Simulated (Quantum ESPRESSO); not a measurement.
## Mn2As: which magnetic order is lowest: start 3: antiferro q=(0,0,1/2) +−−++−−+

Quantum ESPRESSO 7.5; PBE; plane waves with GBRV 1.5 PBE potentials, no spin-orbit coupling.

The cell is doubled to 12 atoms to hold this order. The wavevector q is in fractions of the reciprocal vectors of the crystal's primitive cell, as the cells of these inputs are built from it; moments change sign between cells as cos(2π q·R).

The input, pw.in:

```
&CONTROL
  calculation = 'scf'
  prefix = 'pwscf'
  outdir = './tmp'
  pseudo_dir = './pseudo'
  disk_io = 'nowf'
/
&SYSTEM
  ibrav = 0
  celldm(1) = 8
  nat = 12
  ntyp = 3
  ecutwfc = 40
  ecutrho = 280
  nbnd = 87
  occupations = 'smearing'
  smearing = 'fd'
  degauss = 0.00367493
  nspin = 2
  starting_magnetization(1) = 0.2333
  starting_magnetization(2) = -0.2333
  starting_magnetization(3) = 0
/
&ELECTRONS
  conv_thr = 2.4d-08
  electron_maxstep = 150
  mixing_beta = 0.3
/
ATOMIC_SPECIES
Mn1    54.9380 mn_pbe_v1.5.uspp.F.UPF
Mn2    54.9380 mn_pbe_v1.5.uspp.F.UPF
As     74.9216 as_pbe_v1.uspp.F.UPF
CELL_PARAMETERS alat
   0.8902972204643    0.0000000000000    0.0000000000000
   0.0000000000000    0.8902972204643    0.0000000000000
   0.0000000000000    0.0000000000000    2.9659251526001
ATOMIC_POSITIONS crystal
Mn1     0.0000000000    0.0000000000    0.0000000000
Mn2     0.0000000000    0.0000000000    0.5000000000
Mn2     0.5000000000    0.5000000000    0.0000000000
Mn1     0.5000000000    0.5000000000    0.5000000000
Mn1     0.5000000000    0.0000000000    0.3350000000
Mn2     0.5000000000    0.0000000000    0.8350000000
Mn2     0.0000000000    0.5000000000    0.1650000000
Mn1     0.0000000000    0.5000000000    0.6650000000
As      0.5000000000    0.0000000000    0.1325000000
As      0.5000000000    0.0000000000    0.6325000000
As      0.0000000000    0.5000000000    0.3675000000
As      0.0000000000    0.5000000000    0.8675000000
K_POINTS automatic
8 8 4 0 0 0
```

Run with:

```bash
OMP_NUM_THREADS=1 mpirun -n 4 pw.x -nk 4 -in pw.in > pw.out
```

Before running it: what should come out for the spin moment in the atom's sphere?

Opposed moments of equal size cancel, so the cell has no net moment.

Spin moment in the atom's sphere by atom:

```csv
atom,spin moment in the atom's sphere (μB)
Mn1,2.59
Mn2,-2.59
Mn3,-2.10
Mn4,2.10
Mn5,3.38
Mn6,-3.38
Mn7,-3.38
Mn8,3.38
As9,-0.01
As10,0.01
As11,0.01
As12,-0.01
```

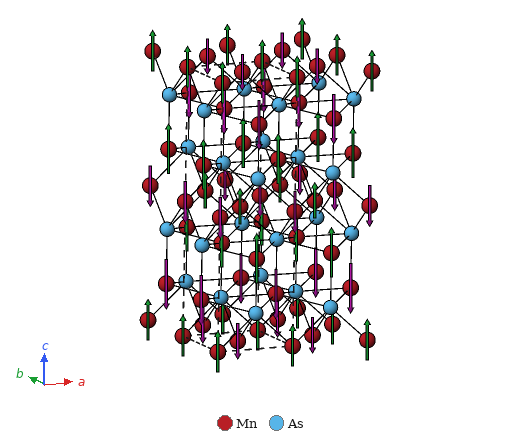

Spin moment in the atom's sphere as arrows, the longest 3.38 μB. Up and down stand for the sign. Arrows give size and sign along the axis of quantisation, drawn up and down the page. The two directions have two colours. 2×2×1 cells are drawn. Some periodic images of atoms are drawn too.

This step gave:

| Quantity | Value |
| --- | --- |
| magnetization | 0 μB |
| absolute magnetization | 24.89 μB |
| final state | antiferromagnetic |

The run (Quantum ESPRESSO's pw.x, SCF, PBE, spin-polarised, Mn2As, 12 atoms, k-mesh 8×8×4, cutoff 544.2 eV) took 16 min on 4 MPI ranks of Arm Neoverse V2, shared host.

[Logs and program files are shortened in this print: banners, set-up blocks, solver, clock and traceback lines can be left out without a mark of their own.]

[Logs are printed without paths, hosts, clocks, repeated set-up lines and the standing remarks that a program may print on its own settings, such as how far it seeks lower states.]

[Hosts, paths, dates, database ids (printed as entryN), source tags and the programs' standing remarks are cut or masked in the printed files.]

[Where a cell is said to come from a database of computed structures, the database is the Materials Project.]
